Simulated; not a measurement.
# The series with 37 electrons, Rb to Bk⁶⁰⁺, part 2 of 2

Aim: how levels and radii change as the nucleus grows at a fixed number of electrons, all in [Kr] 5s1.

The radial solver; Dirac Kohn-Sham, PBE, spin-unpolarised, spherical densities, point nucleus. In the logs a row gives level, spin channel, occupation and eigenvalue; Etot, Ekin, Encl (electron-nucleus), Eh (Hartree) and Exc are energies, all in hartree; err is the last residual, it the number of iterations.

## Step 13: Yb³³⁺

Input:

```text
Z 70
configuration [Kr] 5s1 4d0 5p0
relativity Dirac
functional pbe,pbe
spin unpolarised
j_filling energy
nucleus point
c 137.035999084
```

Standard output:

```text
1s1/2   1   2.0000       -2297.40455972
2s1/2   1   2.0000        -430.30717356
2p1/2   1   2.0000        -412.73227020
2p3/2   1   4.0000        -374.23408426
3s1/2   1   2.0000        -133.87250589
3p1/2   1   2.0000        -126.24178361
3p3/2   1   4.0000        -117.86087482
3d3/2   1   4.0000        -105.09984192
3d5/2   1   6.0000        -103.25374088
4s1/2   1   2.0000         -59.32050003
4p1/2   1   2.0000         -56.10473881
4p3/2   1   4.0000         -53.56403829
5s1/2   1   1.0000         -33.18542960
4d3/2   1   0.0000         -48.34546594
4d5/2   1   0.0000         -47.80025411
5p1/2   1   0.0000         -31.68644696
5p3/2   1   0.0000         -30.62607158
Etot -13465.903892794184
Ekin 15039.338343050757
Encl -31515.293311980036
Eh 3251.8108663987878
Exc -241.7597902636915
err 1.4614452453201993e-09
it 14
```

Highest occupied level: 5s1/2 at -903.02 eV.

## Step 14: Ta³⁶⁺

Changes since step 13:

```diff
@@ -1,2 +1,2 @@
-Z 70
+Z 73
 configuration [Kr] 5s1 4d0 5p0
```

Standard output:

```text
1s1/2   1   2.0000       -2529.63874799
2s1/2   1   2.0000        -481.86859262
2p1/2   1   2.0000        -463.06702915
2p3/2   1   4.0000        -416.36005253
3s1/2   1   2.0000        -152.71916477
3p1/2   1   2.0000        -144.51919925
3p3/2   1   4.0000        -134.18821647
3d3/2   1   4.0000        -120.61345960
3d5/2   1   6.0000        -118.34454450
4s1/2   1   2.0000         -68.64347450
4p1/2   1   2.0000         -65.14956180
4p3/2   1   4.0000         -61.95339978
5s1/2   1   1.0000         -38.70230977
4d3/2   1   0.0000         -56.33001547
4d5/2   1   0.0000         -55.64226582
5p1/2   1   0.0000         -37.05769607
5p3/2   1   0.0000         -35.70598222
Etot -14856.661780119639
Ekin 16785.616148373185
Encl -34828.60185436335
Eh 3442.088020492087
Exc -255.76409462156354
err 1.4356572221654854e-09
it 14
```

Highest occupied level: 5s1/2 at -1053.1 eV.

## Step 15: Os³⁹⁺

Changes since step 14:

```diff
@@ -1,2 +1,2 @@
-Z 73
+Z 76
 configuration [Kr] 5s1 4d0 5p0
```

Standard output:

```text
1s1/2   1   2.0000       -2776.27926605
2s1/2   1   2.0000        -537.25000832
2p1/2   1   2.0000        -517.15935084
2p3/2   1   4.0000        -460.84518190
3s1/2   1   2.0000        -173.01939047
3p1/2   1   2.0000        -164.22728621
3p3/2   1   4.0000        -151.58927647
3d3/2   1   4.0000        -137.19120104
3d5/2   1   6.0000        -134.42988775
4s1/2   1   2.0000         -78.70330431
4p1/2   1   2.0000         -74.92180564
4p3/2   1   4.0000         -70.94241112
5s1/2   1   1.0000         -44.66413536
4d3/2   1   0.0000         -64.91119155
4d5/2   1   0.0000         -64.05496643
5p1/2   1   0.0000         -42.86956060
5p3/2   1   0.0000         -41.16747811
Etot -16329.48831464964
Ekin 18681.738464172624
Encl -38376.198078968184
Eh 3635.0573993699077
Exc -270.086099223986
err 1.3377316599322006e-09
it 14
```

Highest occupied level: 5s1/2 at -1215.4 eV.

## Step 16: Au⁴²⁺

Changes since step 15:

```diff
@@ -1,2 +1,2 @@
-Z 76
+Z 79
 configuration [Kr] 5s1 4d0 5p0
```

Standard output:

```text
1s1/2   1   2.0000       -3038.05079102
2s1/2   1   2.0000        -596.67092039
2p1/2   1   2.0000        -575.22114866
2p3/2   1   4.0000        -507.70066183
3s1/2   1   2.0000        -194.83685581
3p1/2   1   2.0000        -185.42726026
3p3/2   1   4.0000        -170.07168722
3d3/2   1   4.0000        -154.84008025
3d5/2   1   6.0000        -151.50923970
4s1/2   1   2.0000         -89.52446056
4p1/2   1   2.0000         -85.44489890
4p3/2   1   4.0000         -80.53489210
5s1/2   1   1.0000         -51.08254026
4d3/2   1   0.0000         -74.09238751
4d5/2   1   0.0000         -73.03869324
5p1/2   1   0.0000         -49.13321258
5p3/2   1   0.0000         -47.01256529
Etot -17887.444855717138
Ekin 20742.812692467916
Encl -42176.49993115649
Eh 3831.0055015919343
Exc -284.7631186205016
err 1.1765484350670347e-09
it 14
```

The top filled level is 5s1/2, -1390.0 eV.

## Step 17: Pb⁴⁵⁺

Changes since step 16:

```diff
@@ -1,2 +1,2 @@
-Z 79
+Z 82
 configuration [Kr] 5s1 4d0 5p0
```

Standard output:

```text
1s1/2   1   2.0000       -3315.77644878
2s1/2   1   2.0000        -660.38210551
2p1/2   1   2.0000        -637.49429671
2p3/2   1   4.0000        -556.93825295
3s1/2   1   2.0000        -218.24409098
3p1/2   1   2.0000        -208.18880748
3p3/2   1   4.0000        -189.64366361
3d3/2   1   4.0000        -173.56768569
3d5/2   1   6.0000        -169.58218054
4s1/2   1   2.0000        -101.13473996
4p1/2   1   2.0000         -96.74545407
4p3/2   1   4.0000         -90.73502313
5s1/2   1   1.0000         -57.97076264
4d3/2   1   0.0000         -83.87739200
4d5/2   1   0.0000         -82.59397401
5p1/2   1   0.0000         -55.86136801
5p3/2   1   0.0000         -53.24349783
Etot -19533.995132048607
Ekin 22986.774481544373
Encl -46251.17655150354
Eh 4030.2449355967
Exc -299.8379976861421
err 1.0430728622128818e-09
it 14
```

5s1/2 is the highest filled level (-1577.5 eV).

## Step 18: At⁴⁸⁺

Changes since step 17:

```diff
@@ -1,2 +1,2 @@
-Z 82
+Z 85
 configuration [Kr] 5s1 4d0 5p0
```

Standard output:

```text
1s1/2   1   2.0000       -3610.39598836
2s1/2   1   2.0000        -728.67144795
2p1/2   1   2.0000        -704.25615691
2p3/2   1   4.0000        -608.57014720
3s1/2   1   2.0000        -243.32399285
3p1/2   1   2.0000        -232.59151561
3p3/2   1   4.0000        -210.31394262
3d3/2   1   4.0000        -193.38212185
3d5/2   1   6.0000        -188.64833086
4s1/2   1   2.0000        -113.56577826
4p1/2   1   2.0000        -108.85375041
4p3/2   1   4.0000        -101.54731235
5s1/2   1   1.0000         -65.34386344
4d3/2   1   0.0000         -94.27034895
4d5/2   1   0.0000         -92.72147986
5p1/2   1   0.0000         -63.06849214
5p3/2   1   0.0000         -59.86275246
Etot -21273.077709785117
Ekin 25435.0985474185
Encl -50625.93744491889
Eh 4233.121670048518
Exc -315.360482333241
err 9.321849699042205e-10
it 14
```

The top filled level is 5s1/2, -1778.1 eV.

## Step 19: Ra⁵¹⁺

Changes since step 18:

```diff
@@ -1,2 +1,2 @@
-Z 85
+Z 88
 configuration [Kr] 5s1 4d0 5p0
```

Standard output:

```text
1s1/2   1   2.0000       -3922.98870170
2s1/2   1   2.0000        -801.87133097
2p1/2   1   2.0000        -775.82657086
2p3/2   1   4.0000        -662.60880699
3s1/2   1   2.0000        -270.17174241
3p1/2   1   2.0000        -258.72668898
3p3/2   1   4.0000        -232.09172319
3d3/2   1   4.0000        -214.29195146
3d5/2   1   6.0000        -208.70728236
4s1/2   1   2.0000        -126.85370519
4p1/2   1   2.0000        -121.80434990
4p3/2   1   4.0000        -112.97656648
5s1/2   1   1.0000         -73.21901008
4d3/2   1   0.0000        -105.27572401
4d5/2   1   0.0000        -103.42198484
5p1/2   1   0.0000         -70.77106671
5p3/2   1   0.0000         -66.87300817
Etot -23109.197434064183
Ekin 28113.74511938813
Encl -55331.57723429614
Eh 4440.023678717106
Exc -331.3889978732778
err 8.287087308846381e-10
it 14
```

Highest occupied level: 5s1/2 at -1992.4 eV.

## Step 20: Pa⁵⁴⁺

Changes since step 19:

```diff
@@ -1,2 +1,2 @@
-Z 88
+Z 91
 configuration [Kr] 5s1 4d0 5p0
```

Standard output:

```text
1s1/2   1   2.0000       -4254.80268608
2s1/2   1   2.0000        -880.36811335
2p1/2   1   2.0000        -852.57680378
2p3/2   1   4.0000        -719.06676912
3s1/2   1   2.0000        -298.89725898
3p1/2   1   2.0000        -286.69966746
3p3/2   1   4.0000        -254.98659922
3d3/2   1   4.0000        -236.30613162
3d5/2   1   6.0000        -229.75852390
4s1/2   1   2.0000        -141.03998245
4p1/2   1   2.0000        -135.63688498
4p3/2   1   4.0000        -125.02786156
5s1/2   1   1.0000         -81.61584241
4d3/2   1   0.0000        -116.89827320
4d5/2   1   0.0000        -114.69632790
5p1/2   1   0.0000         -78.98793471
5p3/2   1   0.0000         -74.27712800
Etot -25047.54223393614
Ekin 31054.440167203364
Encl -60405.38107826027
Eh 4651.391679326111
Exc -347.9930022053484
err 1.4620857992215206e-08
it 13
```

5s1/2 is the highest filled level (-2220.9 eV).

## Step 21: Pu⁵⁷⁺

Changes since step 20:

```diff
@@ -1,2 +1,2 @@
-Z 91
+Z 94
 configuration [Kr] 5s1 4d0 5p0
```

Standard output:

```text
1s1/2   1   2.0000       -4607.29273097
2s1/2   1   2.0000        -964.61444354
2p1/2   1   2.0000        -934.94113839
2p3/2   1   4.0000        -777.95639566
3s1/2   1   2.0000        -329.62837724
3p1/2   1   2.0000        -316.63282252
3p3/2   1   4.0000        -279.00847841
3d3/2   1   4.0000        -259.43393702
3d5/2   1   6.0000        -251.80135729
4s1/2   1   2.0000        -156.17248533
4p1/2   1   2.0000        -150.39707406
4p3/2   1   4.0000        -137.70651011
5s1/2   1   1.0000         -90.55694645
4d3/2   1   0.0000        -129.14300987
4d5/2   1   0.0000        -126.54537381
5p1/2   1   0.0000         -87.74074653
5p3/2   1   0.0000         -82.07814065
Etot -27094.134433970885
Ekin 34296.438066036746
Encl -65893.0492484082
Eh 4867.73290917644
Exc -365.2561607758653
err 1.2124626945019878e-08
it 13
```

Highest occupied level: 5s1/2 at -2464.2 eV.

## Step 22: Bk⁶⁰⁺

Changes since step 21:

```diff
@@ -1,2 +1,2 @@
-Z 94
+Z 97
 configuration [Kr] 5s1 4d0 5p0
```

Standard output:

```text
1s1/2   1   2.0000       -4982.17015729
2s1/2   1   2.0000       -1055.14551249
2p1/2   1   2.0000       -1023.43213653
2p3/2   1   4.0000        -839.28954754
3s1/2   1   2.0000        -362.51501889
3p1/2   1   2.0000        -348.66948354
3p3/2   1   4.0000        -304.16747759
3d3/2   1   4.0000        -283.68486158
3d5/2   1   6.0000        -274.83479523
4s1/2   1   2.0000        -172.30691701
4p1/2   1   2.0000        -166.13804716
4p3/2   1   4.0000        -151.01802078
5s1/2   1   1.0000        -100.06847366
4d3/2   1   0.0000        -142.01516624
4d5/2   1   0.0000        -138.96996979
5p1/2   1   0.0000         -97.05454225
5p3/2   1   0.0000         -90.27921969
Etot -29256.029928472777
Ekin 37888.99744580414
Encl -71851.38594249875
Eh 5089.639286644648
Exc -383.280718422817
err 1.0091056110821065e-08
it 13
```

Highest occupied level: 5s1/2 at -2723.0 eV.

## Step 23: Results

This closing draws on all 2 parts.

```
  ion  E (hartree)  ε(3d5/2) (eV)  ε(4s1/2) (eV)  ε(4p1/2) (eV)  ε(4p3/2) (eV)  ε(5s1/2) (eV)  <r>(5s1/2) (bohr)
   Rb  -2981.45270        -103.28        -31.881        -16.556        -15.678         -2.231              5.247
 Zr³⁺  -3597.22144        -205.99        -85.494        -64.152        -62.257        -25.993              2.857
 Tc⁶⁺  -4277.34809        -340.47        -158.96        -131.52        -128.09        -63.274              2.158
 Pd⁹⁺  -5022.48259        -504.18        -250.30        -216.69        -211.09        -112.24              1.769
In¹²⁺  -5833.51812        -696.18        -359.03        -319.15        -310.60        -172.38              1.510
Te¹⁵⁺  -6711.51916        -916.03        -485.03        -438.79        -426.32        -243.50              1.322
Cs¹⁸⁺   -7657.7064        -1163.5        -628.37        -575.66        -558.12        -325.56              1.178
Ce²¹⁺   -8673.4582        -1438.3        -789.25        -729.92        -705.92        -418.59              1.063
Pm²⁴⁺   -9760.3209        -1740.4        -967.91        -901.81        -869.73        -522.71             0.9690
Gd²⁷⁺  -10920.0234        -2069.7        -1164.7        -1091.7        -1049.6        -638.03             0.8901
Ho³⁰⁺  -12154.4976        -2426.1        -1380.0        -1299.8        -1245.5        -764.73             0.8228
Yb³³⁺  -13465.9039        -2809.7        -1614.2        -1526.7        -1457.6        -903.02             0.7646
Ta³⁶⁺  -14856.6618        -3220.3        -1867.9        -1772.8        -1685.8        -1053.1             0.7138
Os³⁹⁺  -16329.4883        -3658.0        -2141.6        -2038.7        -1930.4        -1215.4             0.6688
Au⁴²⁺  -17887.4449        -4122.8        -2436.1        -2325.1        -2191.5        -1390.0             0.6288
Pb⁴⁵⁺  -19533.9951        -4614.6        -2752.0        -2632.6        -2469.0        -1577.5             0.5928
At⁴⁸⁺  -21273.0777        -5133.4        -3090.3        -2962.1        -2763.2        -1778.1             0.5602
Ra⁵¹⁺  -23109.1974        -5679.2        -3451.9        -3314.5        -3074.2        -1992.4             0.5306
Pa⁵⁴⁺  -25047.5422        -6252.0        -3837.9        -3690.9        -3402.2        -2220.9             0.5034
Pu⁵⁷⁺  -27094.1344        -6851.9        -4249.7        -4092.5        -3747.2        -2464.2             0.4784
Bk⁶⁰⁺  -29256.0299        -7478.6        -4688.7        -4520.8        -4109.4        -2723.0             0.4553
```

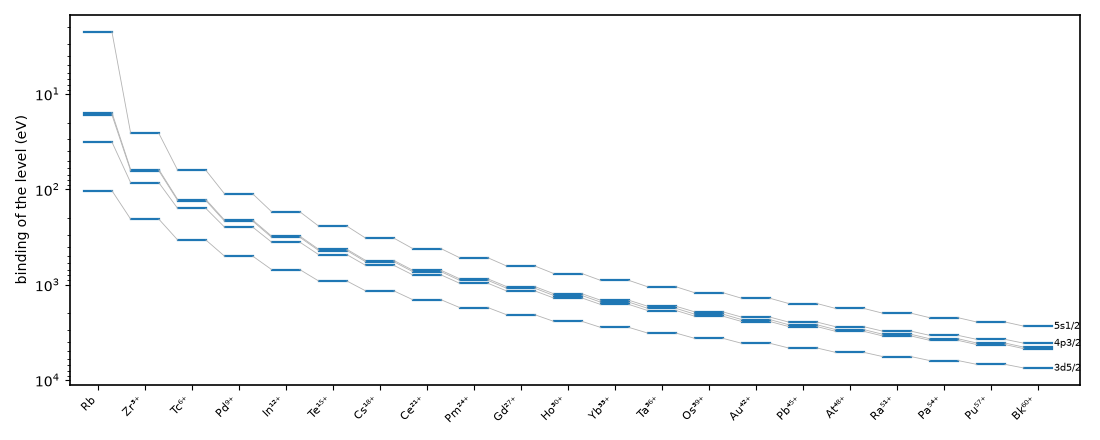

The outer levels along the series, on a logarithmic scale; empty levels red.

From Rb to Bk⁶⁰⁺ the 5s1/2 level deepens by a factor 1220 and shrinks by a factor 11.5. The order of these tabulated levels, which need not hold every outer shell, does not change along the series. The configuration is held, so it need not be the ground state of every ion.

Timing: 21 timed runs behind this took 0.14 to 0.17 s of wall time each (median 0.15 s), on one thread (processor not recorded).
